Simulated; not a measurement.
Single-point calculation, with input and output: MnO

System: MnO (Fm-3m, 6 atoms in the cell).
Method: DFT PBE, scalar-relativistic, plane waves, PAW, spin-polarised.

The structure derives from an entry of the Crystallography Open Database. It belongs to a series of runs on one base structure; here: the reference on a denser mesh. Figures and captions count atoms from 1; the log counts them from 0 in places.

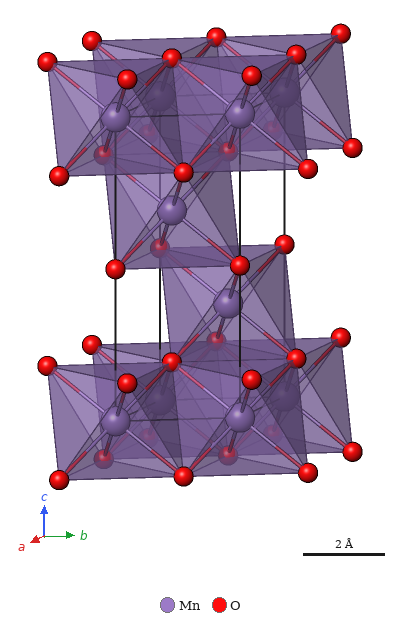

**Figure 1.** The structure (polyhedral view of the cell of the calculation, seen slightly off an axis; polyhedra are completed across the faces of the cell).

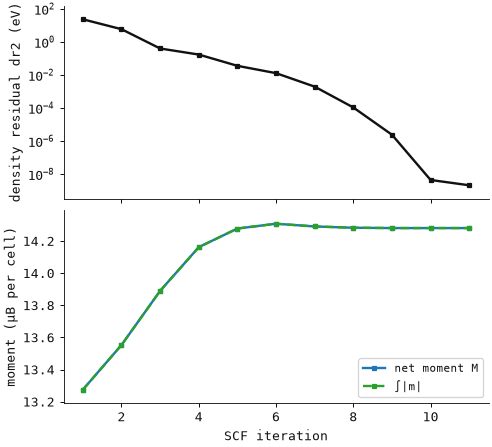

**Figure 2.** Convergence of the self-consistent field: density residual dr2 and magnetic moment against the SCF iteration. The residual falls at every step. The net moment goes from 13.3 to 14.3 μB per cell.

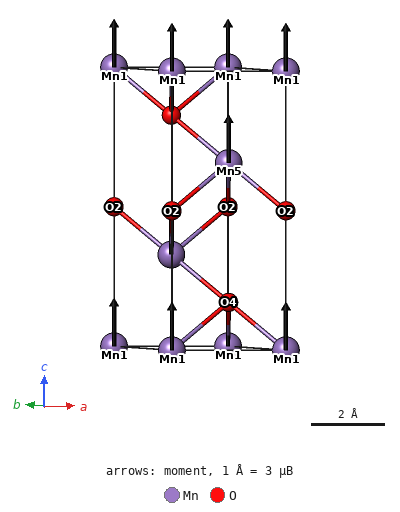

**Figure 3.** Magnetic moments of the sites as black arrows (ball-and-stick view of the cell of the calculation, seen at an oblique angle; atoms are numbered from 1 in the order of the input); small moments hardly show. The run is collinear, so the axis drawn is arbitrary. Site moments: all 3 Mn atoms (4.04 μB); all 3 O atoms (0.23 μB). They are counted near the atoms and needn't add up to the moment of the cell.

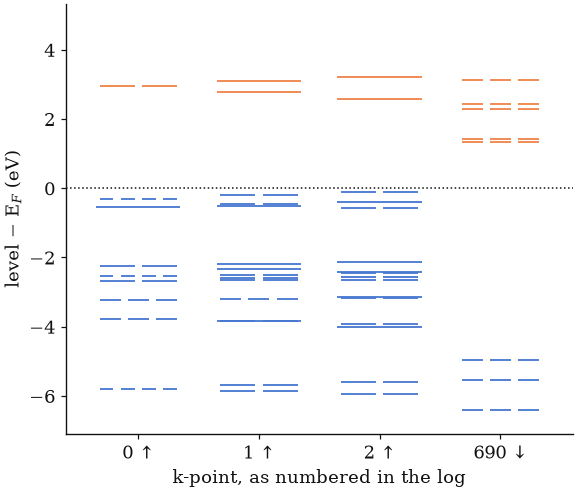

**Figure 4.** Kohn–Sham levels near the Fermi level (dotted) at the few k-points that the log prints; levels within 0.02 eV of each other stand side by side. The system is metallic on the full mesh.

The input and output of the run follow.

The input
```yaml
crystal:
  lattice:
    - [3.141436151, 0.0, 0.0]
    - [-1.5707180755, 2.7205635111, 0.0]
    - [0.0, 0.0, 7.6949156295]
  atoms:
    - { symbol: Mn, position: [0.0, 0.0, 0.0], spin: 4.44 }
    - { symbol: O, position: [1.0, 0.0, 0.5], spin: 0.25 }
    - { symbol: Mn, position: [0.3333333333, 0.6666666667, 0.3333333333], spin: 4.44 }
    - { symbol: O, position: [0.6666666667, 0.3333333333, 0.1666666667], spin: 0.25 }
    - { symbol: Mn, position: [0.6666666667, 0.3333333333, 0.6666666667], spin: 4.44 }
    - { symbol: O, position: [0.3333333333, 0.6666666667, 0.8333333333], spin: 0.25 }
basis:
  ecutwfc: 420
kpoints:
  mp_grid: { grid: [21, 21, 16] }
hamiltonian:
  xc: pbe
scf:
  occupations: { method: gaussian, width: 0.1 }
output:
  forces: true
  stress: true
  eigenvalues: true
  populations: true
magnetization:
  spin_polarized: true
```

Launch command:
```bash
dft run input.yaml --threads 2 --pin off --max-ram 5120MiB --backend cpu --events-out ev --progress --plain --runs-dir out
```

What the program printed
```
Engine: dft, x86_64-unknown-linux-gnu
Pseudopotentials: kind: paw
Pseudopotential: Mn, paw, valence charge 15, recommended cutoff 420 eV (normal), Mn.paw
Pseudopotential: O, paw, valence charge 6, recommended cutoff 420 eV (normal), O.paw
Functional definition: PBE
  parameter kappa = 0.804
  parameter beta = 0.06672455060314922
  exchange = pbe_x(kappa = kappa, mu = beta*pi^2/3)
  correlation = pbe_c(beta = beta)
Crystal: 6 atoms, lattice volume = 65.764 Å³
Basis set: ecut = 420 eV, 1261 PW (Γ), exchange–correlation on 48×48×108 points (8 copies of the dense FFT grid, shifted against one another)
Bands: 47, of which v1, the nominal top of the filled ones, is band 32 counted from 1 (31 counted from 0)
Symmetry: 36 space group operations
Space group: Fm-3m (ITA 225), of the structure as read, at distance tolerance 4.0e-5 Å
Magnetic group: BNS 225.116 (UNI 1618), of the structure as read, at distance tolerance 4.0e-5 Å
k-points: 691 of 7056
Non-local potential: Mn, projectors of the file, l = 0: 3, l = 1: 2, l = 2: 3, l = 3: 1
Non-local potential: O, projectors of the file, l = 0: 2, l = 1: 2, l = 2: 1
PAW form: soft (Blöchl's): semilocal exchange-correlation on the pseudo side does not see the compensation charge
PAW one-centre angular grid: Mn, 590 points (default); XC on 64 Gauss nodes
PAW one-centre angular grid: O, 110 points (default); XC on 64 Gauss nodes
Initial density: superposition of atomic densities (chi_scale 0.1, normalization cell, long waves kept (reshape's long-wave potential 0.00 eV rms))
Starting moments: Σ|m| = 14.07 μB on 6 of 6 sites
Initial wavefunctions: pseudopotential atomic-orbital guess
Functional: x = pbe(κ = 0.804, μ = 0.2195149727645171), c = pbe(β = 0.06672455060314922)
SCF iter   1: F=—  HF=-13399.294183 eV  |F-HF|=—  |Δ(HF+E_count)|=         —  Δρ=1.20e-1 (↑1.20e-1 ↓8.60e-2)  dr2=2.38e1  dr2_m=3.56e-1  M=13.275 μB ∫|m|=13.275 μB  β_m=0.30  ethr=3.10e-3  ⟨swp⟩=4.6  Hψ=200743  notcnv=0  defer=335
Mixer restart at iter 1: flushing history
preconditioner: auto → Kerker (q_TF=auto, 2.709 Å⁻¹)  [metal: Δε(μ)=0.001 eV  Ē_g=10.796 eV  σ=0.100 eV  W_gap=0.00  n_scr=24 (ndim 8)  ℏωp=28.6 eV  f_vac=0.000  D(μ)=3.65/eV (n_scr^D=36)]
spin=Collinear: Kerker preconditioning applied to the charge; magnetization (m = ρ↑ − ρ↓) channel mixes plain (no charge-response kernel on spin).
SCF iter   2: F=—  HF=-13396.268782 eV  |F-HF|=—  |Δ(HF+E_count)|=    3.03e0  Δρ=5.66e-2 (↑5.66e-2 ↓3.96e-2)  dr2=6.00e0  dr2_m=1.09e-1  M=13.553 μB ∫|m|=13.553 μB  β_m=0.42  ethr=3.10e-3  ⟨swp⟩=3.0  Hψ=140878  notcnv=0  defer=6530
SCF iter   3: F=—  HF=-13396.771440 eV  |F-HF|=—  |Δ(HF+E_count)|=   5.03e-1  Δρ=1.84e-2 (↑1.84e-2 ↓1.18e-2)  dr2=4.07e-1  dr2_m=2.33e-2  M=13.890 μB ∫|m|=13.890 μB  β_m=0.70  ethr=3.10e-3  ⟨swp⟩=3.3  Hψ=128286  notcnv=0  defer=6158
SCF iter   4: F=—  HF=-13398.405379 eV  |F-HF|=—  |Δ(HF+E_count)|=    1.63e0  Δρ=1.18e-2 (↑7.51e-3 ↓1.18e-2)  dr2=1.75e-1  dr2_m=1.27e-2  M=14.162 μB ∫|m|=14.162 μB  β_m=0.84  ethr=6.46e-4  ⟨swp⟩=2.1  Hψ=117097  notcnv=0  defer=6095
SCF iter   5: F=—  HF=-13398.515771 eV  |F-HF|=—  |Δ(HF+E_count)|=   1.10e-1  Δρ=5.14e-3 (↑5.14e-3 ↓4.86e-3)  dr2=3.64e-2  dr2_m=8.30e-3  M=14.278 μB ∫|m|=14.278 μB  β_m=0.92  ethr=2.77e-4  ⟨swp⟩=2.0  Hψ=100935  notcnv=0  defer=6092
SCF iter   6: F=—  HF=-13398.512708 eV  |F-HF|=—  |Δ(HF+E_count)|=   3.06e-3  Δρ=4.50e-3 (↑2.32e-3 ↓4.50e-3)  dr2=1.31e-2  dr2_m=4.15e-3  M=14.308 μB ∫|m|=14.308 μB  β_m=0.82  ethr=5.78e-5  ⟨swp⟩=2.0  Hψ=115272  notcnv=0  defer=6083
SCF iter   7: F=—  HF=-13398.519025 eV  |F-HF|=—  |Δ(HF+E_count)|=   6.32e-3  Δρ=1.81e-3 (↑1.04e-3 ↓1.81e-3)  dr2=2.00e-3  dr2_m=7.72e-4  M=14.291 μB ∫|m|=14.291 μB  β_m=0.91  ethr=2.08e-5  ⟨swp⟩=2.0  Hψ=83191  notcnv=0  defer=6073
SCF iter   8: F=—  HF=-13398.520331 eV  |F-HF|=—  |Δ(HF+E_count)|=   1.31e-3  Δρ=3.68e-4 (↑2.42e-4 ↓3.68e-4)  dr2=1.10e-4  dr2_m=3.42e-5  M=14.283 μB ∫|m|=14.283 μB  β_m=0.95  ethr=3.18e-6  ⟨swp⟩=2.0  Hψ=90523  notcnv=0  defer=6068
SCF iter   9: F=—  HF=-13398.520381 eV  |F-HF|=—  |Δ(HF+E_count)|=   5.07e-5  Δρ=4.64e-5 (↑2.96e-5 ↓4.64e-5)  dr2=2.46e-6  dr2_m=3.77e-7  M=14.281 μB ∫|m|=14.281 μB  β_m=0.98  ethr=1.74e-7  ⟨swp⟩=2.0  Hψ=90744  notcnv=0  defer=6065
SCF iter  10: F=—  HF=-13398.520353 eV  |F-HF|=—  |Δ(HF+E_count)|=   2.85e-5  Δρ=2.87e-6 (↑2.74e-6 ↓2.87e-6)  dr2=4.51e-9  dr2_m=2.74e-9  M=14.281 μB ∫|m|=14.281 μB  β_m=0.99  ethr=3.91e-9  ⟨swp⟩=2.0  Hψ=89168  notcnv=0  defer=6065
SCF iter  11: F=-13398.520353 eV  HF=-13398.520353 eV  |F-HF|=1.79e-9  |Δ(HF+E_count)|=   9.90e-9  Δρ=1.07e-6 (↑7.41e-7 ↓1.07e-6)  dr2=2.15e-9  dr2_m=2.75e-11  M=14.281 μB ∫|m|=14.281 μB  ethr=7.16e-12  ⟨swp⟩=6.9  Hψ=244667  notcnv=0
SCF 1 converged in 11 iterations: F = -13398.520353 eV  dr2 = 2.15e-9
  greatest PAW one-centre occupation: 1.004 electrons in one spin orbital (limit 2), on the Mn atom at site 4 (counted from 0), in its partial waves of l = 1
WARN: an SCF from ferrimagnetic starting moments (-4.44, 0.25, 4.44, 0.25, 4.44, 0.25 Bohr magnetons, atom by atom) was not made, by what the run has read of turns of its moments that order reads lower: the deck asks for what bars it, or types moments that do (magnetization.spin_polarized, in the input reference, names some of the keys), or the run goes by scf.lower_state_search: light, the default, which as a rule tries one only behind a close that has lost an order of both signs, or on which an open d or half-filled 4f shell of a PAW file has lost a moment that was set nearer to Hund's than to what is left; or, under a Hubbard U, one that names an f shell that the input leaves bare beside given moments, or a larger moment for a shell of low spin that is given one. standard, with a start from the atoms, tries one behind each close (in a relaxation, ahead of its steps or at their end). To set out from that order, type those moments (crystal.atoms[].spin; where shells were raised to Hund's moment, beside crystal.symmetry.detect: false) under scf.lower_state_search: light. The bands of the close that named these starting moments, or of the one ahead of a search that led to it (under cold or Methfessel-Paxton smearing those of the Gaussian ahead of it) read a cost of -118.65 meV for the turn to them, carried on from a small turn (-118.65 by the pairs of d shells alone)
SCF converged after 11 iterations
Magnetization: 14.2811 μB (38.6406 up, 24.3594 down)
Absolute magnetization: 14.2811 μB (∫|ρ↑−ρ↓|, with the PAW one-centre terms)
Spin contamination: 0.0341 ħ² per cell (⟨S²⟩ above its minimum at these occupations)
Per-site moments (μB) at R_I (Å): [(4.039082443622006, 0.9162989570746259), (0.2305386122411326, 0.9162989570746257), (4.039082443622007, 0.9162989570746259), (0.23053861224113292, 0.9162989570746259), (4.039082443622005, 0.9162989570746257), (0.2305386122411325, 0.9162989570746259)]
Free energy (F): -13398.520353 eV
Harris-Foulkes:  -13398.520353 eV  (|F-HF|=1.79e-9)
Internal energy: -13398.505946 eV  (E = F + TS)
E sigma→0 (E₀):  -13398.513149 eV
Entropy (-TS):   -0.014407 eV (-2.401 meV/atom)
Fermi energy:    13.450234 eV
--- Per-component energies (eV) ---
  E_band       = -740.592026
  E_kinetic    = 1422.278704
  E_local      = -6686.463996  (includes V_loc(G=0)·N_el)
  E_nonlocal   = 907.710913
  E_hartree    = 2680.982931
  E_xc         = -553.652859
  E_vxc        = -707.284499  (∫ρ·V_xc dr)
  E_paw        = -4397.806638  (= ΣΔE_a)
  E_vpaw       = -1038.808386  (= ΣTr[D̂ρ^β])
  E_aug_tail   = 0.007154  (compensation charges beyond the density's cutoff)
  E_ewald      = -6771.562153
  E_smearing   = -0.014407  (= −TS)
  E_closure    = 0.000000  (closes the sum)
  Σ components = -13398.520353   (vs F -13398.520353, Δ=0.00e0)
--- Forces (eV/Å), atoms counted from 1 ---
  atom   1  Mn     0.00000000     0.00000000     0.00000000
  atom   2  O     -0.00000000     0.00000000     0.00000000
  atom   3  Mn     0.00000000     0.00000000     0.00000000
  atom   4  O     -0.00000000    -0.00000000    -0.00000000
  atom   5  Mn    -0.00000000    -0.00000000     0.00000000
  atom   6  O      0.00000000     0.00000000     0.00000000
  max |Σ_I F_I| component: 1.13e-27 eV/Å
--- Stress (GPa, compression-positive) ---
       -0.035942       0.000000      -0.000000
       -0.000000      -0.035942      -0.000000
       -0.000000      -0.000000      -0.028454
  P = ⅓ Tr σ = -0.0334 GPa (-0.334 kbar)
--- Band table (eV; the first three rows and the last of 1382) ---
  k-point 0 ↑: bands = ["-68.1563", "-68.1514", "-68.1514", "-36.9442", "-36.9442", "-36.9019", "-36.9019", "-36.9019", "-36.9019", "-36.8956", "-36.8956", "-36.8956", "-6.8669", "-6.1459", "-6.1459", "5.9365", "5.9365", "7.6628", "7.6628", "7.6628", "7.6628", "9.6616", "9.6616", "9.6617", "10.2328", "10.2328", "10.2328", "10.7645", "10.7645", "10.9075", "10.9075", "10.9075", "10.9075", "11.1897", "11.1897", "12.9063", "13.1351", "13.1351", "13.1351", "13.1351", "16.3935", "16.3935", "22.0666", "22.0666", "26.2903", "26.2903", "26.2903"]
  k-point 1 ↑: bands = ["-68.1563", "-68.1518", "-68.1510", "-36.9477", "-36.9404", "-36.9023", "-36.9023", "-36.9014", "-36.9014", "-36.8958", "-36.8957", "-36.8957", "-6.8632", "-6.2072", "-6.0881", "5.7564", "6.1356", "7.5821", "7.5821", "7.7534", "7.7534", "9.6018", "9.6248", "9.6248", "10.2426", "10.2426", "10.2603", "10.7971", "10.7971", "10.8559", "10.8559", "10.9557", "10.9557", "11.1151", "11.2630", "12.9423", "13.0075", "13.0075", "13.2508", "13.2508", "16.2188", "16.5402", "21.8331", "22.3368", "26.0638", "26.0638", "26.5391"]
  k-point 2 ↑: bands = ["-68.1562", "-68.1522", "-68.1507", "-36.9509", "-36.9364", "-36.9027", "-36.9027", "-36.9009", "-36.9009", "-36.8967", "-36.8958", "-36.8958", "-6.8519", "-6.2709", "-6.0351", "5.5968", "6.3519", "7.5118", "7.5118", "7.8537", "7.8537", "9.4485", "9.5286", "9.5286", "10.2653", "10.2653", "10.3197", "10.8020", "10.8020", "10.8870", "10.8870", "10.9997", "10.9997", "11.0410", "11.3333", "12.8692", "12.8692", "13.0461", "13.3540", "13.3540", "16.0184", "16.6583", "21.6376", "22.6411", "25.8621", "25.8621", "26.8072"]
  k-point 690 ↓: bands = ["-63.3925", "-63.3925", "-63.3925", "-32.2916", "-32.2916", "-32.2916", "-32.2701", "-32.2701", "-32.2701", "-32.2513", "-32.2513", "-32.2513", "-5.4284", "-5.4284", "-5.4284", "7.0530", "7.0530", "7.0530", "7.9045", "7.9045", "7.9045", "8.4871", "8.4871", "8.4871", "14.7827", "14.7827", "14.7827", "14.8767", "14.8767", "14.8767", "15.7416", "15.7416", "15.7416", "15.8743", "15.8743", "15.8743", "16.5815", "16.5815", "16.5815", "21.5405", "21.5405", "21.5405", "22.3676", "22.3676", "22.3676", "23.7580", "23.7580"]
--- Löwdin populations: 6 sites ---
  site symbol       q [e]    m [muB]
     0     Mn     13.8600     4.4662
     1      O      7.0223     0.2801
     2     Mn     13.8600     4.4662
     3      O      7.0223     0.2801
     4     Mn     13.8600     4.4662
     5      O      7.0223     0.2801
  spilling = 0.005606 (of n_electrons = 63.000000)
```

File populations.tsv
```
# site	symbol	l	j	q_up	q_dn
# orbitals = lowdin
# n_electrons = 63.000000
# spilling = 0.005606
0	Mn	0_3S	-	0.999700	0.999706
0	Mn	0_4S	-	0.255757	0.201157
0	Mn	1_3P	-	2.998969	2.998167
0	Mn	2_3D	-	4.908687	0.497843
1	O	0_2S	-	0.950114	0.902813
1	O	1_2P	-	2.701067	2.468286
2	Mn	0_3S	-	0.999700	0.999706
2	Mn	0_4S	-	0.255757	0.201157
2	Mn	1_3P	-	2.998969	2.998167
2	Mn	2_3D	-	4.908687	0.497843
3	O	0_2S	-	0.950114	0.902813
3	O	1_2P	-	2.701067	2.468286
4	Mn	0_3S	-	0.999700	0.999706
4	Mn	0_4S	-	0.255757	0.201157
4	Mn	1_3P	-	2.998969	2.998167
4	Mn	2_3D	-	4.908687	0.497843
5	O	0_2S	-	0.950114	0.902813
5	O	1_2P	-	2.701067	2.468286
```

Key numbers

```json
{"quantity": "outcome", "value": "converged"}
{"quantity": "space group (tolerance 0.01 Å)", "value": "Fm-3m (225)"}
{"quantity": "electrons treated", "value": "63"}
{"quantity": "free energy", "value": "−13398.5204 eV"}
{"quantity": "Fermi energy", "value": "13.450 eV"}
{"quantity": "gap on the k-point mesh", "value": "none (metallic)"}
{"quantity": "net moment of the cell", "value": "14.28 μB"}
{"quantity": "integrated absolute moment", "value": "14.28 μB"}
{"quantity": "pressure", "value": "−0.03 GPa"}
{"quantity": "largest force (length of the vector)", "value": "under 0.001 eV/Å"}
{"quantity": "hardware", "value": "2 threads of Intel Xeon (Sapphire Rapids), 192 GiB of memory available, shared host"}
{"quantity": "wall time", "value": "2.5 min (CPU time 4.6 min)"}
{"quantity": "peak memory", "value": "2.6 GiB"}
```

The electronic state found may not be the lowest one. The program warns: another magnetic order may lie lower.
